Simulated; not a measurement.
**The cluster NbO2 (doublet): single points with varied inputs**

How do the results and run time of the cluster NbO2 (doublet) respond when the settings are drawn wide?

Computed with an electronic-structure code, Gaussian basis. Level: the settings change from run to run.

2 further runs of the same task are left out: 2 set aside as unsound or not needed. Runs told in other sessions of the task aren't counted.

## (1) The molecule

The geometry comes from an earlier relaxation with PBE0-D4 in a triple-zeta def2 set; it is a stationary point. Nb takes a core potential in def2 sets; no spin-orbit term is included.

3 atoms, charge 0, spin multiplicity 2.

Atoms are counted from 1 here; the program's logs count them from 0.

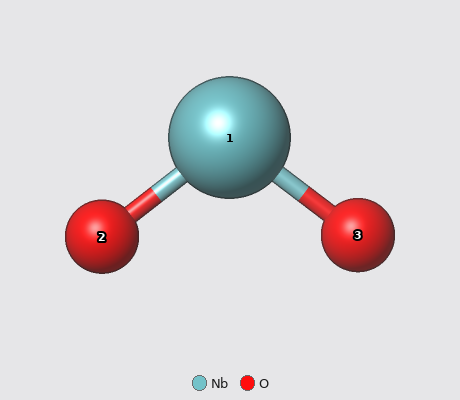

The geometry (niobium teal, oxygen red); atoms are numbered from 1 in the order of the file.

As a file:

```
atom     x (Å)     y (Å)     z (Å)
 Nb1  -0.36558   0.58593  -0.01042
  O2  -0.95996  -1.00505   0.05782
  O3   1.32554   0.41910  -0.04740
```

## (2) RPA/def2-mTZVPP

Options: atoms shaken by 0.15 Å, the search for lower states set to full.

The input, in.yaml:

```yaml
crystal:
  periodic: [false, false, false]
  atoms:
    - {symbol: Nb, position_ang: [-0.392383, 0.737735, 0.097914]}
    - {symbol: O, position_ang: [-0.979840, -0.967659, -0.176934]}
    - {symbol: O, position_ang: [1.242501, 0.393691, 0.269896]}
basis:
  gaussian: {orbitals: def2-mTZVPP}
magnetization: {spin_polarized: true, initial_magnetization: 1}
hamiltonian: {xc: {name: HF}}
correlation: {method: rpa}
scf: {lower_state_search: full}
```

On the command line:

```console
dft run in.yaml --threads 4 --pin off --events-out ev --progress --plain --max-ram 3916MiB
```

What it wrote, cut to the lines that bear on the results:

```text
Functional definition: HF
  name "HF"
  cite "Fock, Z. Phys. 61, 126 (1930) doi:10.1007/BF01340294"
  parent pbe
[...]
810 factors; integrals over basis functions are off by at most 3.3e-4 eV
[...]
mean field -5609.13036953 eV, -206.1317390751 hartree, gradient 2.6e-6 eV, S^2 1.534759; 30 other end points of the search recorded, 0 dependent functions left out
2 core orbitals not correlated: weight in the atoms' cores, before any rotation towards them, 1.000 or more for the frozen orbitals, at most 0.000 for the correlated occupied ones
reference -5609.13036953 eV, -206.1317390751 hartree; 13, 12 occupied and 66, 67 virtual orbitals, 810 factors
Total energy: -5627.97356789 eV, -206.8242138425 hartree
```

Run time: 3.8 s. Hardware: 4 threads of AMD EPYC 9R45, shared host.

⟨S²⟩ 1.535. The spin excess of 0.78 shows a contaminated determinant.

## (3) B3LYP/def2-mTZVP

Options: finite nuclei.

The input, in.yaml:

```yaml
crystal:
  periodic: [false, false, false]
  atoms:
    - {symbol: Nb, position_ang: [-0.365583, 0.585934, -0.010422]}
    - {symbol: O, position_ang: [-0.959959, -1.005047, 0.057818]}
    - {symbol: O, position_ang: [1.325542, 0.419103, -0.047396]}
basis:
  gaussian: {orbitals: def2-mTZVP, nuclear_model: gaussian}
magnetization: {spin_polarized: true, initial_magnetization: 1}
hamiltonian: {xc: {name: B3LYP}}
scf: {omitted_lower_state_checks: [starts]}
output: {forces: true}
```

The command is unchanged.

What it wrote, cut to the lines that bear on the results:

```text
Functional definition: B3LYP
  name "B3LYP"
  cite "Stephens, Devlin, Chabalowski & Frisch, J. Phys. Chem. 98, 11623 (1994) doi:10.1021/j100096a001"
  cite "Becke, Phys. Rev. A 38, 3098 (1988) doi:10.1103/PhysRevA.38.3098"
  cite "Lee, Yang & Parr, Phys. Rev. B 37, 785 (1988) doi:10.1103/PhysRevB.37.785"
  cite "Vosko, Wilk & Nusair, Can. J. Phys. 58, 1200 (1980) doi:10.1139/p80-159"
[...]
662 factors; their error is unknown
[...]
mean field -5647.33461301 eV, -207.5357191271 hartree, gradient 5.7e-5 eV, S^2 0.755469; 0 other end points of the search recorded, 0 dependent functions left out
[...]
reference -5647.33484487 eV, -207.5357276480 hartree; 15, 14 occupied and 66, 67 virtual orbitals, 662 factors
Total energy: -5647.33484487 eV, -207.5357276480 hartree
Atom 0 at    -0.365583     0.585934    -0.010422 Å, force    -0.941153     1.507197    -0.026789 eV/Å
Atom 1 at    -0.959959    -1.005047     0.057818 Å, force    -0.403788    -1.298141     0.053636 eV/Å
Atom 2 at     1.325542     0.419103    -0.047396 Å, force     1.344940    -0.209056    -0.026847 eV/Å
Dipole moment:    -0.559400     0.896605    -0.015948 e Å
Checks for a lower state left out: starts
```

Run time: 0.45 s. Hardware: 4 threads of AMD EPYC 9R45, shared host.

Largest force 1.777 eV/Å, dipole 5.08 D, ⟨S²⟩ 0.755.

## (4) revPBE/def2-SVPD

Set apart from the defaults: multiplicity 4, atoms shaken by 0.03 Å.

The input, in.yaml:

```yaml
crystal:
  periodic: [false, false, false]
  atoms:
    - {symbol: Nb, position_ang: [-0.370612, 0.626127, -0.015784]}
    - {symbol: O, position_ang: [-0.993168, -1.013689, 0.100383]}
    - {symbol: O, position_ang: [1.302386, 0.454050, -0.001215]}
basis:
  gaussian: {orbitals: def2-SVPD}
magnetization: {spin_polarized: true, initial_magnetization: 3}
hamiltonian: {xc: {name: revPBE}}
scf: {omitted_lower_state_checks: [starts]}
output: {forces: true}
```

The command is unchanged.

What it wrote, cut to the lines that bear on the results:

```text
Functional definition: revPBE
  name "revPBE"
  cite "Zhang & Yang, Phys. Rev. Lett. 80, 890 (1998) doi:10.1103/PhysRevLett.80.890"
  cite "Perdew, Burke & Ernzerhof, Phys. Rev. Lett. 77, 3865 (1996) doi:10.1103/PhysRevLett.77.3865"
[...]
647 factors; their error is unknown
[...]
mean field -5639.87364502 eV, -207.2615336110 hartree, gradient 2.1e-5 eV, S^2 3.756896; 0 other end points of the search recorded, 0 dependent functions left out
[...]
reference -5639.87369999 eV, -207.2615356310 hartree; 16, 13 occupied and 64, 67 virtual orbitals, 647 factors
Total energy: -5639.87369999 eV, -207.2615356310 hartree
Atom 0 at    -0.370612     0.626127    -0.015784 Å, force    -2.980846     3.064314    -0.222752 eV/Å
Atom 1 at    -0.993168    -1.013689     0.100383 Å, force    -1.361070    -2.880067     0.203662 eV/Å
Atom 2 at     1.302386     0.454050    -0.001215 Å, force     4.341916    -0.184247     0.019090 eV/Å
Dipole moment:    -0.298474     0.442101    -0.031957 e Å
Checks for a lower state left out: starts
```

Run time: 0.45 s. Hardware: 4 threads of AMD EPYC 9R45, shared host.

Largest force 4.346 eV/Å, dipole 2.57 D, ⟨S²⟩ 3.757.

## (5) HSE06/def2-mTZVP

Set apart from the defaults: charge -1, multiplicity 1, atoms shaken by 0.15 Å, D3(BJ) dispersion.

The input, in.yaml:

```yaml
crystal:
  periodic: [false, false, false]
  atoms:
    - {symbol: Nb, position_ang: [-0.260987, 0.251245, -0.050076]}
    - {symbol: O, position_ang: [-1.065036, -1.104355, -0.096463]}
    - {symbol: O, position_ang: [1.307918, 0.433243, -0.239987]}
basis:
  gaussian: {orbitals: def2-mTZVP}
total_charge: -1
hamiltonian: {xc: {name: HSE06}, dispersion: d3bj}
scf: {omitted_lower_state_checks: [starts]}
output: {forces: true}
```

Launched as before.

What it wrote, cut to the lines that bear on the results:

```text
Functional definition: HSE06
  name "HSE06"
  cite "Heyd, Scuseria & Ernzerhof, J. Chem. Phys. 118, 8207 (2003) doi:10.1063/1.1564060"
  cite "Krukau, Vydrov, Izmaylov & Scuseria, J. Chem. Phys. 125, 224106 (2006) doi:10.1063/1.2404663"
  cite "Heyd & Scuseria, J. Chem. Phys. 120, 7274 (2004) doi:10.1063/1.1668634"
  cite "Ernzerhof & Perdew, J. Chem. Phys. 109, 3313 (1998) doi:10.1063/1.476928"
  cite "Perdew, Burke & Ernzerhof, Phys. Rev. Lett. 77, 3865 (1996) doi:10.1103/PhysRevLett.77.3865"
  parent pbe
[...]
  # The whole range is PBE's own exchange, as in plane waves. The composition of these papers is wPBEh.
[...]
675 factors; their error is unknown
69 factors; integrals over basis functions are off by at most 1.2e-5 eV
[...]
mean field -5640.95285536 eV, -207.3011938591 hartree, gradient 4.5e-5 eV, S^2 0.000000; 0 other end points of the search recorded, 0 dependent functions left out
[...]
reference -5640.95289905 eV, -207.3011954648 hartree; 15, 15 occupied and 66, 66 virtual orbitals, 675 factors
Total energy: -5640.98734086 eV, -207.3024611782 hartree
Atom 0 at    -0.260987     0.251245    -0.050076 Å, force    -7.603523    13.890873     2.602261 eV/Å
Atom 1 at    -1.065036    -1.104355    -0.096463 Å, force    -4.347337   -12.584207    -0.849052 eV/Å
Atom 2 at     1.307918     0.433243    -0.239987 Å, force    11.950860    -1.306666    -1.753209 eV/Å
Dipole moment:     0.101413    -0.195436    -0.035865 e Å
Checks for a lower state left out: starts
```

Wall time 0.35 s (4 threads of AMD EPYC 9R45, shared host).

Largest force 16.048 eV/Å.

## (6) All runs side by side

```
           level  charge  multiplicity  geometry  functions  energy (eV)    time
 RPA/def2-mTZVPP       0             2    shaken         81    -5627.974   3.8 s
B3LYP/def2-mTZVP       0             2   relaxed         81    -5647.335  0.45 s
revPBE/def2-SVPD       0             4    shaken         80    -5639.874  0.45 s
HSE06/def2-mTZVP      -1             1    shaken         81    -5640.987  0.35 s
```

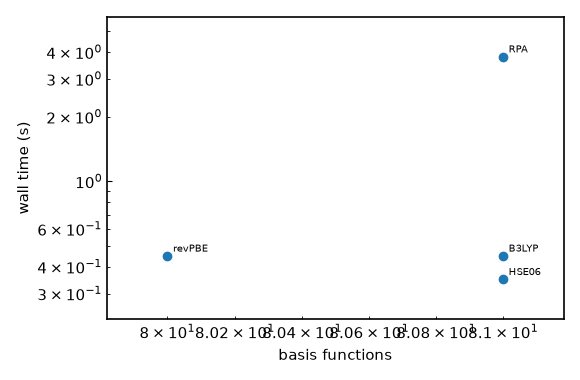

Wall time against the number of basis functions (shared host).

## (7) What came out

| quantity | value |
| --- | --- |
| runs | 4 |
| quickest | HSE06/def2-mTZVP, 0.35 s |
| slowest | RPA/def2-mTZVPP, 3.8 s |

What this shows: The runs differ in state or geometry as well as level, so their energies can't be set against each other. Run time spans a factor of 11, from HSE06/def2-mTZVP to RPA/def2-mTZVPP. The jobs differ in tasks and options as well as level. At the PBE0-D4/def2-TZVP geometry and in the same state, the sound runs without point charges leave forces up to 1.78 eV/Å (B3LYP/def2-mTZVP).
